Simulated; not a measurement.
# Formation energy of V_Li in Li₂O

A Li vacancy (V_Li) in Li₂O (Fm3̄m), in a supercell of 81 atoms. The energies are HSE06 results of an electronic-structure code. Zero on the horizontal axis is the valence edge.

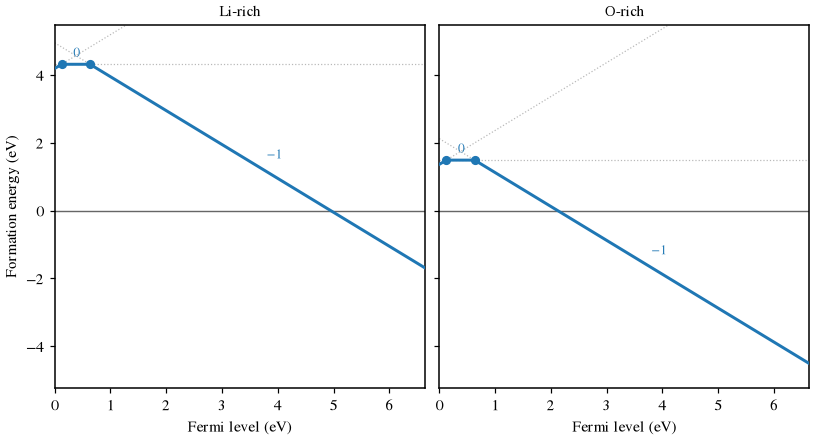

As the Fermi level rises through the gap, the lowest state goes +1 → 0 → −1. The transition levels are ε(+1/0) = 0.13 eV and ε(0/−1) = 0.63 eV above the valence edge. ε(+1/0) lies so close to a band edge that a cell of 81 atoms can't tell it from a shallow level. Going from Li-rich to O-rich conditions lowers all formation energies by 2.83 eV and leaves the transition levels where they are. Dotted lines continue the other charge states. Under Li-rich and O-rich conditions the energy falls below zero for some positions of the Fermi level, where the crystal would take up the defect by itself. Each limit is set by that element alone; where another compound of these elements is stable, the true range is narrower. Charge states from +1 to −1 were run. Charged states carry corrections for the periodic images and the potential's zero, of up to 0.41 eV. The gap is 6.64 eV in HSE06; for gaps this wide it too falls short as a rule.

Values given without a source come from calculations.

Measured cost of this study's runs, whether or not they are used above, all on 8 threads of Arm Neoverse V2, shared host:

| run | level | formula | atoms | charge | k-mesh | cutoff | runs | wall time |
| --- | --- | --- | --- | --- | --- | --- | --- | --- |
| relaxation of atoms, from a saved state | HSE06 | Li53O27 | 80 | -1 | 1×1×1 | 420 eV | 1 | 25 s |
| relaxation of atoms, from a saved state | HSE06, spin-polarised | Li53O27 | 80 | 0 | 1×1×1 | 420 eV | 1 | 9 min |
| relaxation of atoms, from a saved state | HSE06 | Li53O27 | 80 | +1 | 1×1×1 | 420 eV | 1 | 5.5 min |
| relaxation of atoms, from a saved state | HSE06, spin-polarised | Li53O27 | 80 | +1 | 1×1×1 | 420 eV | 1 | 24 min |
| SCF, from a saved state | HSE06 | Li53O27 | 80 | -1 | 1×1×1 | 420 eV | 2 | 25 to 59 s each |
| SCF and fields at the nuclei, from a saved state | HSE06, spin-polarised | Li53O27 | 80 | 0 | 1×1×1 | 420 eV | 1 | 73 s |
| SCF, from a saved state | HSE06 | Li53O27 | 80 | +1 | 1×1×1 | 420 eV | 2 | 33 s to 5.2 min each |
| SCF and fields at the nuclei, from a saved state | HSE06, spin-polarised | Li53O27 | 80 | +1 | 1×1×1 | 420 eV | 1 | 76 s |
| SCF and bands | HSE06 | Li2O | 3 | 0 | 3×3×3 | 420 eV | 2 | 11 s to 2.5 min each |
| SCF, from a saved state | HSE06, spin-polarised | Li53O27 | 80 | 0 | 1×1×1 | 420 eV | 1 | 5 min |
| SCF, from a saved state | HSE06, spin-polarised | Li53O27 | 80 | +1 | 1×1×1 | 420 eV | 1 | 4.3 min |
| place-levels (post-processing) | HSE06 | Li53O27 | 80 | 0 | – | – | 1 | 0.23 s |

Each time is that of one step. Some steps read the files of earlier runs, which need not all be listed here.
